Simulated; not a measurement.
# Counting the atoms in a cell of LaZnSbO

LaZnSbO in the tetragonal space group P4/nmm, with a = 4.213 Å and c = 9.507 Å. This is the relaxed structure, by r²SCAN with rVV10 dispersion.

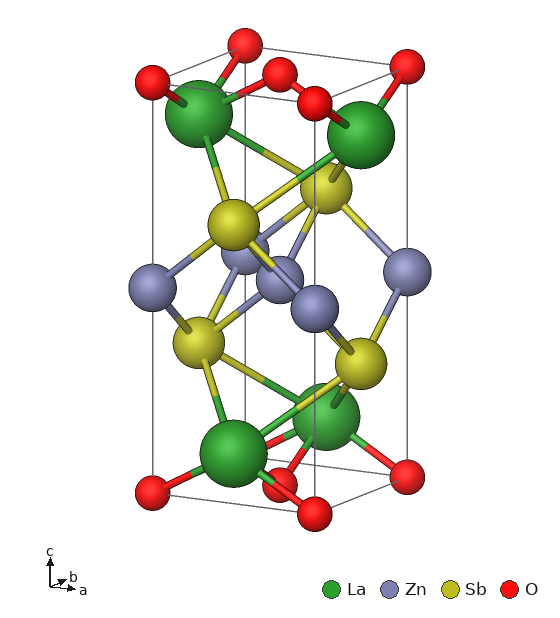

An atom on a face belongs half to this cell, one on an edge a quarter and one at a corner an eighth, since the neighbouring cells share it. That gives:

```
element        place  drawn  share of each  atoms
     La    on a face      4            1/2      2
     Zn   on an edge      4            1/4      1
     Zn       inside      1              1      1
     Sb    on a face      4            1/2      2
      O  at a corner      8            1/8      1
      O    on a face      2            1/2      1
```

So the cell holds 2 La, 2 Zn, 2 Sb and 2 O, which is two formula units of LaZnSbO.

Its volume is 168.72 Å³ and the atoms in it weigh 684.09 u, so the density is 684.09 × 1.6605 / 168.72 = 6.73 g/cm³.

Run time: 2.2 min on 8 threads of Arm Neoverse N1, shared host (cell relaxation, r2SCAN+rVV10, LaZnSbO, 8 atoms, k-mesh 8×8×4, cutoff 500 eV).
